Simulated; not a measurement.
CH₇AlN₂: nudged elastic band

The run: nudged elastic band of CH₇AlN₂. Method and program: RKS PBE0-D4/def2-SVP.

Figures and captions count atoms from 1; the log counts them from 0 in places.

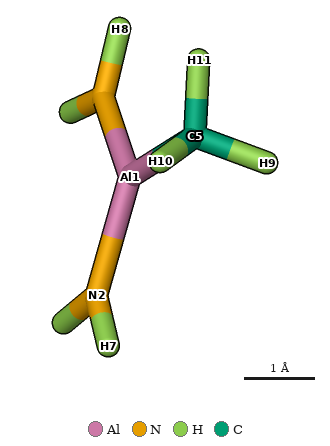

*The input geometry (stick view, seen at a tilt; atoms are numbered from 1 in the order of the input). Sticks mark near contacts.*

Results in brief

- outcome: converged
- barrier, forward: 2.277 eV
- barrier, backward: 0.034 eV
- dipole moment (one image of the band): 3.15 D
- hardware: 4 threads of Intel Xeon @ 2.50GHz, 180 GiB of memory available, shared host
- wall time: 3 min (CPU time 10 min)
- peak memory: 0.47 GiB

Input file
```yaml
crystal:
  periodic: [false, false, false]
  atoms:
    - {symbol: Al, position_ang: [0.130106, -0.102190, -0.144056]}
    - {symbol: N, position_ang: [1.467143, 0.777649, -0.907715]}
    - {symbol: N, position_ang: [-0.141206, -1.792403, -0.606835]}
    - {symbol: H, position_ang: [0.395399, -2.317379, -1.277172]}
    - {symbol: C, position_ang: [-1.016889, 0.774276, 1.165659]}
    - {symbol: H, position_ang: [2.099626, 0.410888, -1.599290]}
    - {symbol: H, position_ang: [1.698925, 1.735895, -0.705228]}
    - {symbol: H, position_ang: [-0.873048, -2.368969, -0.226190]}
    - {symbol: H, position_ang: [-1.665612, 1.517197, 0.691338]}
    - {symbol: H, position_ang: [-0.431065, 1.302339, 1.923781]}
    - {symbol: H, position_ang: [-1.663577, 0.062696, 1.685809]}
basis:
  gaussian: {orbitals: def2-SVP}
hamiltonian: {xc: pbe0, dispersion: d4}
neb:
  images: 5
  climbing: true
  max_iterations: 40
  initial_path: idpp
  final_atoms:
    - {symbol: Al, position_ang: [-0.293431, -0.487001, 0.101295]}
    - {symbol: N, position_ang: [1.271469, 0.224860, -0.965718]}
    - {symbol: N, position_ang: [-0.041024, -2.034709, -0.536869]}
    - {symbol: H, position_ang: [1.376091, -0.742655, -1.321303]}
    - {symbol: C, position_ang: [-1.123374, 0.924235, 1.168330]}
    - {symbol: H, position_ang: [1.105951, 0.863747, -1.734439]}
    - {symbol: H, position_ang: [2.115839, 0.514212, -0.486322]}
    - {symbol: H, position_ang: [-0.533984, -2.901224, -0.383229]}
    - {symbol: H, position_ang: [-1.494766, 1.738435, 0.538134]}
    - {symbol: H, position_ang: [-0.413719, 1.361336, 1.877791]}
    - {symbol: H, position_ang: [-1.969252, 0.538762, 1.742428]}
```

Launch command:
```bash
dft run in.yaml --threads 4 --pin off --events-out ev --progress --plain --max-ram 9574MiB
```

What the program printed
```
Functional definition: PBE0
  name "PBE0"
  cite "Adamo & Barone, J. Chem. Phys. 110, 6158 (1999) doi:10.1063/1.478522"
  cite "Perdew, Burke & Ernzerhof, Phys. Rev. Lett. 77, 3865 (1996) doi:10.1103/PhysRevLett.77.3865"
  parent pbe
  parameter a = 0.25
  parameter kappa = 0.804
  parameter beta = 0.06672455060314922
  exchange = (1 - a)*pbe_x(kappa = kappa, mu = beta*pi^2/3) + a*exact_x
  correlation = pbe_c(beta = beta)
1030 factors; integrals over basis functions are off by at most 2.8e-4 eV
mean field evaluation 1: about -10702.4531 eV, gradient 8.4e1 eV
mean field evaluation 2: about -10691.6362 eV, gradient 1.0e2 eV
mean field evaluation 4: about -10717.1078 eV, gradient 4.5e0 eV
mean field evaluation 8: about -10717.1715 eV, gradient 6.9e-2 eV
mean field -10717.17155825 eV, -393.8487904061 hartree, gradient 8.2e-6 eV, S^2 0.000000; 0 other end points of the search recorded, 0 dependent functions left out
the calculation of the forces begins
reference -10717.17158824 eV, -393.8487915080 hartree; 20, 20 occupied and 75, 75 virtual orbitals, 1030 factors
1031 factors; integrals over basis functions are off by at most 1.3e-3 eV
mean field evaluation 16: about -10698.1482 eV, gradient 8.6e1 eV
mean field evaluation 32: about -10714.9282 eV, gradient 4.2e-6 eV
mean field -10714.92824068 eV, -393.7663500056 hartree, gradient 4.2e-6 eV, S^2 0.000000; 0 other end points of the search recorded, 0 dependent functions left out
[... from here on the field's lines of each further geometry are left out, up to the last ...]
WARN: NEB end point (image 0): max|allowed force component| = 2.965e-1 eV/Å (the criterion of neb.relax_end_points is 1.000e-2). That is over neb.f_tol: it is no minimum, so the barrier can be far off. Relax it first
WARN: NEB end point (image 6): max|allowed force component| = 2.763e-1 eV/Å (the criterion of neb.relax_end_points is 1.000e-2). That is over neb.f_tol: it is no minimum, so the barrier can be far off. Relax it first
NEB iter   1: max|band force component| = 3.994e0 eV/Å  barrier→ = 3.9134 eV  barrier← = 1.6704 eV  Δτ_max = 0.2000 Å  (181 SCF iters)
NEB iter   2: max|band force component| = 2.999e0 eV/Å  barrier→ = 2.5631 eV  barrier← = 0.3201 eV  Δτ_max = 0.2000 Å  (141 SCF iters)
NEB iter   3: max|band force component| = 1.047e1 eV/Å  barrier→ = 2.3608 eV  barrier← = 0.1178 eV  Δτ_max = 0.1015 Å  (139 SCF iters)
NEB iter   4: max|band force component| = 2.394e0 eV/Å  barrier→ = 2.3003 eV  barrier← = 0.0573 eV  Δτ_max = 0.1452 Å  (139 SCF iters)
NEB iter   5: max|band force component| = 1.315e0 eV/Å  barrier→ = 2.2844 eV  barrier← = 0.0414 eV  Δτ_max = 0.1104 Å  (138 SCF iters)
NEB iter   6: max|band force component| = 5.871e-1 eV/Å  barrier→ = 2.2802 eV  barrier← = 0.0372 eV  Δτ_max = 0.1587 Å  (136 SCF iters)
NEB iter   7: max|band force component| = 6.240e-1 eV/Å  barrier→ = 2.2815 eV  barrier← = 0.0385 eV  Δτ_max = 0.0786 Å  (136 SCF iters)
NEB iter   8: max|band force component| = 2.164e-1 eV/Å  barrier→ = 2.2796 eV  barrier← = 0.0366 eV  CI = image 5  Δτ_max = 0.0331 Å  (131 SCF iters)
NEB iter   9: max|band force component| = 1.455e-1 eV/Å  barrier→ = 2.2777 eV  barrier← = 0.0347 eV  CI = image 5  Δτ_max = 0.0571 Å  (127 SCF iters)
NEB iter  10: max|band force component| = 1.177e-1 eV/Å  barrier→ = 2.2774 eV  barrier← = 0.0344 eV  CI = image 5  Δτ_max = 0.0203 Å  (119 SCF iters)
the calculation of the forces begins
reference -10714.89838758 eV, -393.7652529245 hartree; 20, 20 occupied and 75, 75 virtual orbitals, 1032 factors
these checks for a lower state are left out or cut short: stability, starts, cluster_reference, orbital_swaps, neighbouring_geometries, increment
1031 factors; integrals over basis functions are off by at most 1.4e-3 eV
mean field -10714.92707236 eV, -393.7663070708 hartree, gradient 3.2e-6 eV, S^2 0.000000; 0 other end points of the search recorded, 0 dependent functions left out
the calculation of the forces begins
reference -10714.92710208 eV, -393.7663081628 hartree; 20, 20 occupied and 75, 75 virtual orbitals, 1031 factors
NEB iter  11: max|band force component| = 4.403e-2 eV/Å  barrier→ = 2.2773 eV  barrier← = 0.0343 eV  CI = image 5  CI's point: of a kind that is not told: the force calls were inconclusive, a negative curvature could not be distinguished from the path's own, the only one lies far off the path, or fixed occupations may fill a level only in part  Δτ_max = 0.0000 Å  (887 SCF iters)
```

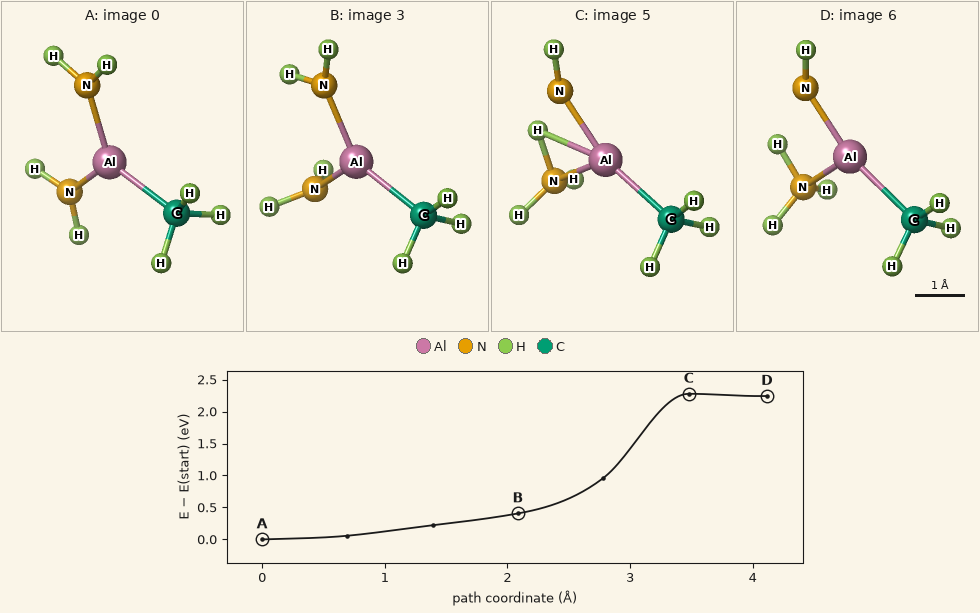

*Images of the last band (counted from 0; ball-and-stick, seen at a tilt) above the energy along the path; the line is a cubic interpolation that uses the forces.*

The highest image is number 5, 2.277 eV above the start and 0.034 eV above the end (the climbing image); the end lies 2.243 eV above the start. The path is 4.12 Å long. The band converged in 11 iterations. The end points carry forces over 0.1 eV/Å, so they aren't fully relaxed minima and the barriers are approximate.

```
Total energy: -10715.04201586 eV, -393.7705311665 hartree
Atom 0 at    -0.257586    -0.309113     0.176346 Å, force    -0.001100    -0.006145    -0.001141 eV/Å
Atom 1 at     1.367246    -0.024907    -0.922507 Å, force    -0.002849    -0.003718     0.002945 eV/Å
Atom 2 at     0.115885    -1.959629    -0.066541 Å, force     0.001471     0.010234    -0.000928 eV/Å
Atom 3 at     1.194477    -1.176575    -0.798489 Å, force     0.003301    -0.002359    -0.005081 eV/Å
Atom 4 at    -1.282990     1.202596     0.859218 Å, force    -0.000835    -0.001899     0.000134 eV/Å
Atom 5 at     1.317986     0.298173    -1.887243 Å, force    -0.000039    -0.001124     0.001143 eV/Å
Atom 6 at     2.241632     0.307192    -0.519229 Å, force     0.000305    -0.000335    -0.000267 eV/Å
Atom 7 at    -0.224768    -2.883229     0.167856 Å, force     0.000657     0.000408     0.001091 eV/Å
Atom 8 at    -1.678646     1.819323     0.035600 Å, force     0.000840     0.002168    -0.000380 eV/Å
Atom 9 at    -0.656289     1.857550     1.486522 Å, force    -0.003992     0.000988     0.001643 eV/Å
Atom 10 at    -2.137145     0.868619     1.468567 Å, force     0.002240     0.001783     0.000842 eV/Å
Dipole moment:     0.262910     0.571885    -0.181400 e Å
```

The last band as extended XYZ (Å, eV, eV/Å)
```
11
Properties=species:S:1:pos:R:3:forces:R:3 image=0 energy=-10717.31924
Al    0.1301   -0.1022   -0.1441   -0.0355   0.0248   0.0351
N     1.4671    0.7776   -0.9077   -0.1812  -0.1195   0.1065
N    -0.1412   -1.7924   -0.6068    0.0402   0.2355   0.0650
H     0.3954   -2.3174   -1.2772    0.1516  -0.1841  -0.2055
C    -1.0169    0.7743    1.1657    0.1396  -0.1154  -0.1584
H     2.0996    0.4109   -1.5993    0.2091  -0.0919  -0.2166
H     1.6989    1.7359   -0.7052    0.0920   0.2965   0.0464
H    -0.8730   -2.3690   -0.2262   -0.2204  -0.2002   0.1050
H    -1.6656    1.5172    0.6913   -0.1734   0.1989  -0.1265
H    -0.4311    1.3023    1.9238    0.1550   0.1423   0.2041
H    -1.6636    0.0627    1.6858   -0.1768  -0.1868   0.1451
11
Properties=species:S:1:pos:R:3:forces:R:3 image=1 energy=-10717.26168
Al    0.1074   -0.1048   -0.1040    0.0096   0.0011  -0.0084
N     1.4214    0.7365   -0.9666    0.0138  -0.0027  -0.0053
N    -0.0731   -1.8324   -0.4832   -0.0174  -0.0007  -0.0044
H     0.6058   -2.3395   -1.0401   -0.0253  -0.0317   0.0017
C    -1.0732    0.8487    1.1287    0.0131  -0.0106  -0.0009
H     1.7727    0.4638   -1.8767    0.0825  -0.0683   0.0218
H     1.9914    1.4888   -0.6016   -0.0750   0.1250  -0.0144
H    -0.8013   -2.4645   -0.1750   -0.0377   0.0277  -0.0022
H    -1.6365    1.6187    0.5738    0.0010  -0.0107   0.0083
H    -0.5071    1.3825    1.9104    0.0097  -0.0100   0.0061
H    -1.8077    0.2023    1.6346    0.0257  -0.0190  -0.0024
11
Properties=species:S:1:pos:R:3:forces:R:3 image=2 energy=-10717.09754
Al    0.0728   -0.1046   -0.0661    0.0329   0.0142  -0.0237
N     1.3865    0.7212   -0.9645    0.0162   0.0325  -0.0436
N     0.0031   -1.8547   -0.3599   -0.0419  -0.0098   0.0098
H     0.7435   -2.2661   -0.9194   -0.0327  -0.0795   0.0131
C    -1.1545    0.9165    1.0594    0.0121  -0.0231   0.0012
H     1.5155    0.6107   -1.9637    0.0659  -0.0620  -0.0212
H     2.2545    1.0500   -0.5603   -0.0160   0.1649   0.0356
H    -0.6352   -2.5762   -0.0494   -0.0739   0.0528   0.0178
H    -1.6716    1.6569    0.4239   -0.0012  -0.0245   0.0014
H    -0.5905    1.5045    1.8036    0.0035  -0.0184   0.0169
H    -1.9243    0.3416    1.5966    0.0350  -0.0472  -0.0074
11
Properties=species:S:1:pos:R:3:forces:R:3 image=3 energy=-10716.91275
Al   -0.0014   -0.1228   -0.0078    0.0345   0.0411  -0.0327
N     1.3601    0.6141   -0.9229    0.0607   0.2118  -0.0219
N     0.0800   -1.8778   -0.2367   -0.0479  -0.0250   0.0273
H     0.8806   -2.0691   -0.8329   -0.0239  -0.2710  -0.0058
C    -1.2348    1.0167    0.9892    0.0111  -0.0382  -0.0127
H     1.3636    0.6834   -1.9341    0.0310   0.0628  -0.0289
H     2.3195    0.5826   -0.5977    0.0411   0.0732  -0.0092
H    -0.3887   -2.7380    0.0126   -0.1233   0.0938   0.0988
H    -1.6910    1.7329    0.2827   -0.0020  -0.0354  -0.0012
H    -0.6405    1.6333    1.6868   -0.0138  -0.0333   0.0091
H    -2.0474    0.5447    1.5610    0.0325  -0.0798  -0.0229
11
Properties=species:S:1:pos:R:3:forces:R:3 image=4 energy=-10716.35805
Al   -0.1199   -0.1838    0.0767    0.3051   0.3211  -0.2076
N     1.3467    0.2473   -0.9266   -0.0090   0.5346   0.0358
N     0.1167   -1.9027   -0.1634   -0.0152   0.1095   0.0228
H     0.9614   -1.6728   -0.7365   -0.5333  -1.2828   0.3050
C    -1.2766    1.1292    0.9373   -0.0091  -0.0607   0.0044
H     1.3208    0.4873   -1.9090    0.0735   0.2183  -0.0546
H     2.2671    0.4318   -0.5494    0.0862   0.2228  -0.0382
H    -0.1652   -2.8597   -0.0099    0.1234   0.0623  -0.0794
H    -1.6830    1.7974    0.1576   -0.0011  -0.0291   0.0158
H    -0.6492    1.7668    1.5848   -0.0214  -0.0277  -0.0019
H    -2.1192    0.7591    1.5386    0.0009  -0.0683  -0.0021
11
Properties=species:S:1:pos:R:3:forces:R:3 image=5 energy=-10715.04198
Al   -0.2576   -0.3091    0.1763   -0.0011  -0.0061  -0.0011
N     1.3672   -0.0249   -0.9225   -0.0028  -0.0037   0.0029
N     0.1159   -1.9596   -0.0665    0.0015   0.0102  -0.0009
H     1.1945   -1.1766   -0.7985    0.0033  -0.0024  -0.0051
C    -1.2830    1.2026    0.8592   -0.0008  -0.0019   0.0001
H     1.3180    0.2982   -1.8872    0.0000  -0.0011   0.0011
H     2.2416    0.3072   -0.5192    0.0003  -0.0003  -0.0003
H    -0.2248   -2.8832    0.1679    0.0007   0.0004   0.0011
H    -1.6786    1.8193    0.0356    0.0008   0.0022  -0.0004
H    -0.6563    1.8576    1.4865   -0.0040   0.0010   0.0016
H    -2.1371    0.8686    1.4686    0.0022   0.0018   0.0008
11
Properties=species:S:1:pos:R:3:forces:R:3 image=6 energy=-10715.07625
Al   -0.3021   -0.4423    0.2158   -0.0781   0.0226   0.0565
N     1.2957   -0.0407   -0.9588   -0.1280   0.0453   0.0982
N    -0.0561   -2.1040    0.0042    0.1441   0.1516  -0.1065
H     1.3954   -1.0679   -1.0505   -0.0005  -0.2334  -0.0046
C    -1.1369    1.2021    0.8624    0.1287  -0.1768  -0.0980
H     1.1561    0.3797   -1.8700   -0.0249   0.1139  -0.2602
H     2.1329    0.3564   -0.5489    0.2440   0.1080   0.1019
H    -0.5640   -2.8981    0.3633   -0.1341  -0.2763   0.0964
H    -1.4831    1.8290    0.0347   -0.0996   0.1618  -0.2158
H    -0.4376    1.8022    1.4530    0.1795   0.1546   0.1629
H    -2.0005    0.9836    1.4949   -0.2310  -0.0716   0.1691
```

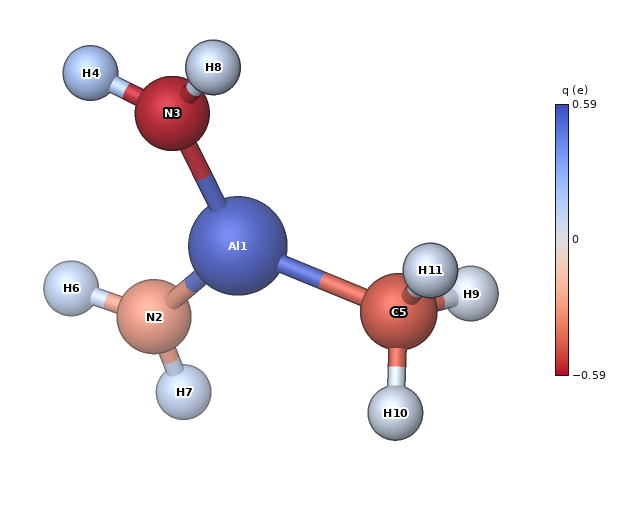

*Mulliken charges, as the colour of each atom (ball-and-stick view, seen at a tilt; atoms are numbered from 1 in the order of the input).*

By element: Al +0.55, N −0.56 to −0.35, H +0.07 to +0.20 and C −0.46 e.
